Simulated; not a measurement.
# Single-point calculation, with input and output: AlGa3N4

AlGa3N4 (8 atoms in the cell), computed with DFT, LDA, plane waves, PAW, no spin polarisation.

The structure derives from a Materials Project entry. Figures and captions count atoms from 1; the log counts them from 0 in places.

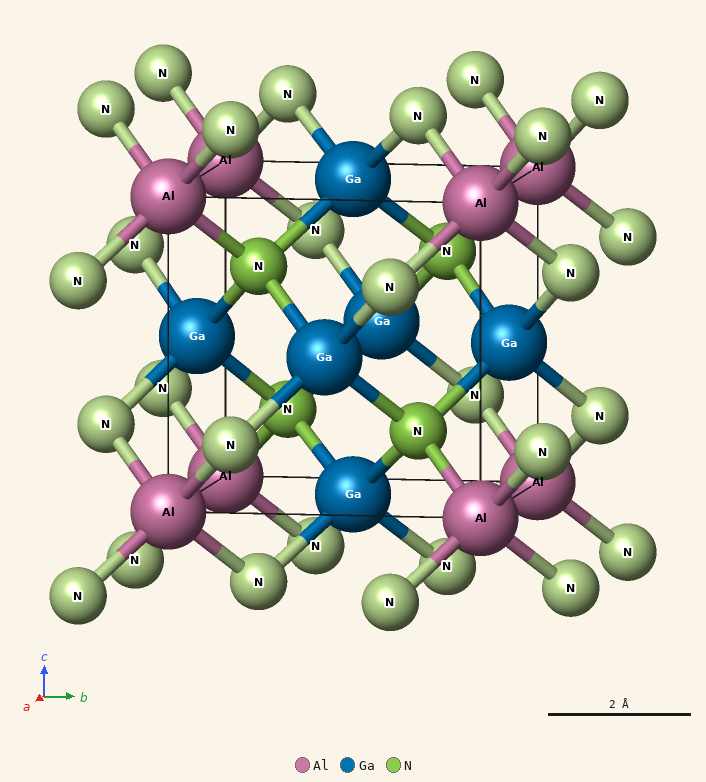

Figure 1. The structure (ball-and-stick view of the cell of the calculation, seen slightly off an axis; neighbours outside the cell are drawn fainter). An atom can appear more than once, as a periodic image.

## Results in brief

```json
{"quantity": "outcome", "value": "converged"}
{"quantity": "space group (tolerance 0.01 Å)", "value": "Cmm2 (35)"}
{"quantity": "electrons treated", "value": "62"}
{"quantity": "free energy", "value": "−13135.9916 eV"}
{"quantity": "Fermi energy", "value": "8.655 eV"}
{"quantity": "gap on the k-point mesh", "value": "2.33 eV"}
{"quantity": "pressure", "value": "−5.75 GPa"}
{"quantity": "largest force (length of the vector)", "value": "0.627 eV/Å"}
{"quantity": "hardware", "value": "2 threads of AMD EPYC (Zen 3), 32 GiB of memory available, shared host"}
{"quantity": "wall time", "value": "11 s (CPU time 22 s)"}
{"quantity": "peak memory", "value": "0.45 GiB"}
```

## Notes

Settings chosen away from the usual ones: basis.xc_grid set to 3; scf.mixing.algorithm set to msr1; scf.mixing.beta set to 0.5; scf.mixing.ndim set to 8; scf.occupations.width removed; scf.occupations.method set to tetrahedron (from gaussian). The cell is under a tension of 5.8 GPa at this level, so it is not at its equilibrium volume.

## Input
```yaml
crystal:
  lattice:
    - [4.47168536, 0.0, 0.0]
    - [0.0, 4.47168536, 0.0]
    - [0.0, 0.0, 4.47168536]
  atoms:
    - { symbol: Al, position: [0.0, 0.0, 0.0] }
    - { symbol: Ga, position: [0.5, 0.5, 0.0083860999] }
    - { symbol: Ga, position: [0.5, 0.0, 0.5] }
    - { symbol: Ga, position: [0.0, 0.5, 0.5] }
    - { symbol: "N", position: [0.75571442, 0.75571442, 0.24428558] }
    - { symbol: "N", position: [0.75571442, 0.24428558, 0.75571442] }
    - { symbol: "N", position: [0.24428558, 0.75571442, 0.75571442] }
    - { symbol: "N", position: [0.24428558, 0.24428558, 0.24428558] }
basis:
  ecutwfc: 420
  xc_grid: 3
kpoints:
  mp_grid: { grid: [6, 6, 6] }
hamiltonian:
  xc: lda
scf:
  occupations: { method: tetrahedron }
  mixing: { algorithm: msr1, beta: 0.5, ndim: 8 }
output:
  forces: true
  eigenvalues: true
  stress: true
```

Launch command:
```bash
dft run input.yaml --threads 2 --pin off --max-ram 5120MiB --backend cpu --events-out ev --progress --plain --runs-dir out
```

## Log
```
Warning: output.forces, output.stress, relax.cell or npt_langevin: where a Kohn–Sham band that disperses or a degenerate level is filled in part under the method tetrahedron, the forces or the stress that this run publishes need not agree with its energy (scf.occupations.method in the input reference, under Limitations); prefer a smearing scheme for the forces or the stress
Engine: dft, x86_64-unknown-linux-gnu
Pseudopotentials: kind: paw
Pseudopotential: Al, paw, valence charge 3, recommended cutoff 420 eV (normal), Al.paw
Pseudopotential: Ga, paw, valence charge 13, recommended cutoff 420 eV (normal), Ga.paw
Pseudopotential: N, paw, valence charge 5, recommended cutoff 420 eV (normal), N.paw
Functional definition: SPW92
  exchange = slater_x
  correlation = pw_c
Crystal: 8 atoms, lattice volume = 89.416 Å³
Basis set: ecut = 420 eV, 1743 PW (Γ), exchange–correlation on 90×90×90 points (27 copies of the dense FFT grid, shifted against one another)
Bands: 39, of which v1, the nominal top of the filled ones, is band 31 counted from 1 (30 counted from 0)
Symmetry: 4 space group operations
Space group: Cmm2 (ITA 35), of the structure as read, at distance tolerance 4.5e-5 Å
k-points: 52 of 216 (time reversal used)
Non-local potential: Al, projectors of the file, l = 0: 2, l = 1: 2, l = 2: 1
Non-local potential: Ga, projectors of the file, l = 0: 2, l = 1: 2, l = 2: 3, l = 3: 1
Non-local potential: N, projectors of the file, l = 0: 2, l = 1: 2, l = 2: 1
PAW form: soft (Blöchl's): semilocal exchange-correlation on the pseudo side does not see the compensation charge
PAW frozen core: Al, regenerated for the run's functional, and the local potential with it (the file was generated under x = pbe(κ = 0.804, μ = 0.2195149727645171), c = pbe(β = 0.06672455060314922))
PAW frozen core: Ga, regenerated for the run's functional, and the local potential with it (the file was generated under x = pbe(κ = 0.804, μ = 0.2195149727645171), c = pbe(β = 0.06672455060314922))
PAW frozen core: N, regenerated for the run's functional, and the local potential with it (the file was generated under x = pbe(κ = 0.804, μ = 0.2195149727645171), c = pbe(β = 0.06672455060314922))
PAW one-centre angular grid: Al, 110 points (default); XC on 64 Gauss nodes
PAW one-centre angular grid: Ga, 590 points (default); XC on 64 Gauss nodes
PAW one-centre angular grid: N, 110 points (default); XC on 64 Gauss nodes
Initial density: superposition of atomic densities (neutral atoms: chi_scale 0, normalization atom), corrected by the library's trained network
Initial wavefunctions: pseudopotential atomic-orbital guess
Functional: x = slater, c = lda
SCF iter   1: F=—  HF=-13136.032072 eV  |F-HF|=—  |Δ(HF+E_count)|=         —  Δρ=1.24e-2  dr2=1.36e-1  ethr=1.77e-3  ⟨swp⟩=6.5  Hψ=8051  notcnv=0
preconditioner: auto → Resta (q_TF=auto, 2.567 Å⁻¹)  ε∞=4.7  [insulator: Δε(μ)=2.231 eV  Ē_g=16.079 eV  n_scr=26 (ndim 8)  ℏωp=30.9 eV  f_vac=0.000  ε∞_Penn≈4.7]
SCF iter   2: F=—  HF=-13135.993842 eV  |F-HF|=—  |Δ(HF+E_count)|=   3.82e-2  Δρ=3.51e-3  dr2=6.06e-3  ethr=2.19e-4  ⟨swp⟩=2.1  Hψ=3230  notcnv=0  defer=156
SCF iter   3: F=—  HF=-13135.992035 eV  |F-HF|=—  |Δ(HF+E_count)|=   1.81e-3  Δρ=1.55e-3  dr2=1.18e-3  ethr=9.78e-6  ⟨swp⟩=2.0  Hψ=2384  notcnv=0  defer=156
SCF iter   4: F=—  HF=-13135.991615 eV  |F-HF|=—  |Δ(HF+E_count)|=   4.20e-4  Δρ=1.44e-4  dr2=1.31e-5  ethr=1.90e-6  ⟨swp⟩=2.0  Hψ=2733  notcnv=0  defer=156
SCF iter   5: F=—  HF=-13135.991615 eV  |F-HF|=—  |Δ(HF+E_count)|=   2.21e-7  Δρ=8.23e-5  dr2=3.64e-6  ethr=2.12e-8  ⟨swp⟩=2.1  Hψ=3758  notcnv=0  defer=156
SCF iter   6: F=—  HF=-13135.991614 eV  |F-HF|=—  |Δ(HF+E_count)|=   1.10e-6  Δρ=3.36e-5  dr2=7.69e-7  ethr=5.88e-9  ⟨swp⟩=2.0  Hψ=3558  notcnv=0  defer=156
SCF iter   7: F=-13135.991613 eV  HF=-13135.991614 eV  |F-HF|=1.06e-7  |Δ(HF+E_count)|=   1.09e-7  Δρ=1.15e-5  dr2=9.82e-8  ethr=1.61e-10  ⟨swp⟩=5.6  Hψ=8744  notcnv=0
SCF 1 converged in 7 iterations: F = -13135.991613 eV  dr2 = 9.82e-8
  greatest PAW one-centre occupation: 0.996 electrons in one spin orbital (limit 2), on the Ga atom at site 2 (counted from 0), in its partial waves of l = 2
SCF converged after 7 iterations
Stability not checked: this state was not tested for a lower state beside it, because cold or Methfessel-Paxton smearing, or corrected tetrahedra, fill the levels in a way that the test cannot read (fill_not_monotonic; see scf.lower_state_search)
Free energy (F): -13135.991613 eV
Harris-Foulkes:  -13135.991614 eV  (|F-HF|=1.06e-7)
Internal energy: -13135.991613 eV  (E = F + TS)
E sigma→0 (E₀):  -13135.991613 eV
Fermi energy:    8.655196 eV
--- Per-component energies (eV) ---
  E_band       = -37.505221
  E_kinetic    = 898.252668
  E_local      = -6522.766025  (includes V_loc(G=0)·N_el)
  E_nonlocal   = 1490.038849
  E_hartree    = 2976.983902
  E_xc         = -483.542498
  E_vxc        = -509.478081  (∫ρ·V_xc dr)
  E_paw        = -6667.067367  (= ΣΔE_a)
  E_vpaw       = -1347.510357  (= ΣTr[D̂ρ^β])
  E_aug_tail   = 0.000142  (compensation charges beyond the density's cutoff)
  E_ewald      = -4833.452617
  E_core_change = 5.561332  (= ΣΔE_core)
  E_smearing   = -0.000000  (= −TS)
  E_closure    = -0.000000  (closes the sum)
  Σ components = -13135.991613   (vs F -13135.991613, Δ=0.00e0)
--- Forces (eV/Å), atoms counted from 1 ---
  atom   1  Al    -0.00000000    -0.00000000    -0.11582205
  atom   2  Ga    -0.00000000    -0.00000000    -0.62653296
  atom   3  Ga    -0.00000000    -0.00000000     0.16638299
  atom   4  Ga    -0.00000000    -0.00000000     0.16638299
  atom   5  N     -0.02170427    -0.02170427     0.20664169
  atom   6  N     -0.16661257     0.16661257    -0.00186683
  atom   7  N      0.16661257    -0.16661257    -0.00186683
  atom   8  N      0.02170427     0.02170427     0.20664169
  max |Σ_I F_I| component: 3.93e-5 eV/Å
--- Stress (GPa, compression-positive) ---
       -5.727184       0.456339      -0.000000
        0.456339      -5.727184      -0.000000
       -0.000000       0.000000      -5.799462
  P = ⅓ Tr σ = -5.7513 GPa (-57.513 kbar)
--- Band table (eV; the first three rows and the last of 52) ---
  k-point 0: bands = ["-6.8950", "-5.8073", "-5.7542", "-5.7068", "-4.6633", "-4.6432", "-4.6430", "-4.6396", "-4.5664", "-4.5637", "-4.4333", "-4.4317", "-4.4312", "-4.3985", "-4.3966", "-4.3368", "-2.7659", "-2.7490", "-2.7345", "2.5452", "2.5474", "3.3364", "6.1347", "6.1587", "6.1757", "6.1827", "6.1935", "6.2169", "8.6226", "8.6385", "8.6552", "10.9824", "11.9276", "12.0237", "12.1120", "14.9607", "14.9608", "16.9829", "19.2761"]
  k-point 1: bands = ["-6.7852", "-5.8081", "-5.7773", "-5.7071", "-4.6586", "-4.6405", "-4.6367", "-4.6165", "-4.5578", "-4.5535", "-4.4625", "-4.4620", "-4.4303", "-4.4100", "-4.3965", "-4.3459", "-3.0620", "-2.7104", "-2.6753", "2.6606", "2.8461", "3.5365", "5.8646", "5.8723", "5.9296", "5.9617", "6.2927", "6.3363", "7.9288", "8.4397", "8.4674", "11.7061", "12.3364", "12.5173", "12.6816", "15.1768", "15.4462", "17.2484", "18.7672"]
  k-point 2: bands = ["-6.4981", "-5.8696", "-5.8099", "-5.7077", "-4.6270", "-4.6267", "-4.6226", "-4.5736", "-4.5285", "-4.5241", "-4.5240", "-4.5190", "-4.4256", "-4.4236", "-4.3972", "-4.3692", "-3.6971", "-2.6004", "-2.5583", "2.9588", "3.2973", "4.2459", "5.2165", "5.4172", "5.4483", "5.4984", "6.6746", "6.7313", "6.7369", "7.9544", "7.9650", "12.8444", "13.1149", "13.8463", "13.9803", "15.6409", "16.4976", "17.2060", "18.4087"]
  k-point 51: bands = ["-6.0868", "-5.9184", "-5.8462", "-5.8039", "-4.6525", "-4.6520", "-4.6503", "-4.5815", "-4.5785", "-4.4711", "-4.4683", "-4.4678", "-4.3698", "-4.3688", "-4.3678", "-3.3604", "-3.3482", "-3.3413", "-2.8629", "1.6738", "1.7037", "1.7462", "2.3433", "7.5774", "7.6374", "7.6929", "7.8740", "7.9040", "7.9089", "7.9828", "8.0182", "13.5006", "13.5083", "13.5171", "14.7814", "17.4415", "17.5144", "17.5918", "17.9641"]
```

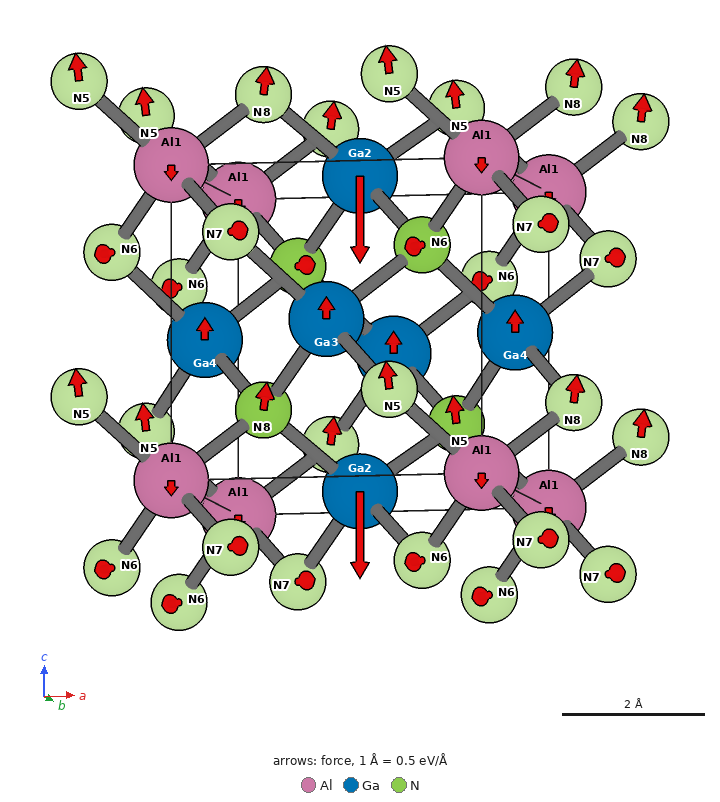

Figure 2. Forces on the atoms as red arrows (ball-and-stick view of the cell of the calculation, seen at an oblique angle; neighbours outside the cell are drawn fainter; atoms are numbered from 1 in the order of the input). The largest act on Ga2 (0.63 eV/Å); N6, N7 (0.24 eV/Å); N5, N8 (0.21 eV/Å). The geometry is not a stationary point of this energy.

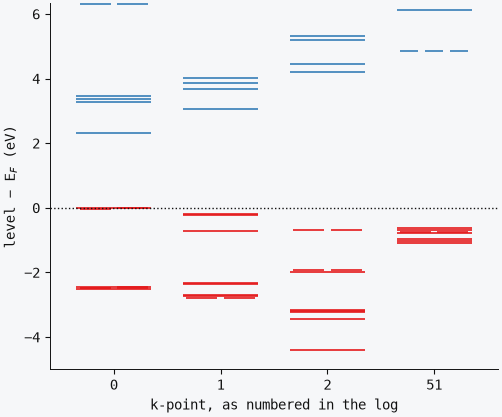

Figure 3. Kohn–Sham levels near the Fermi level (dotted) at the few k-points that the log prints; levels within 0.02 eV of each other stand side by side. Among these points the highest filled and lowest empty levels are 2.33 eV apart, which is the gap on the mesh.
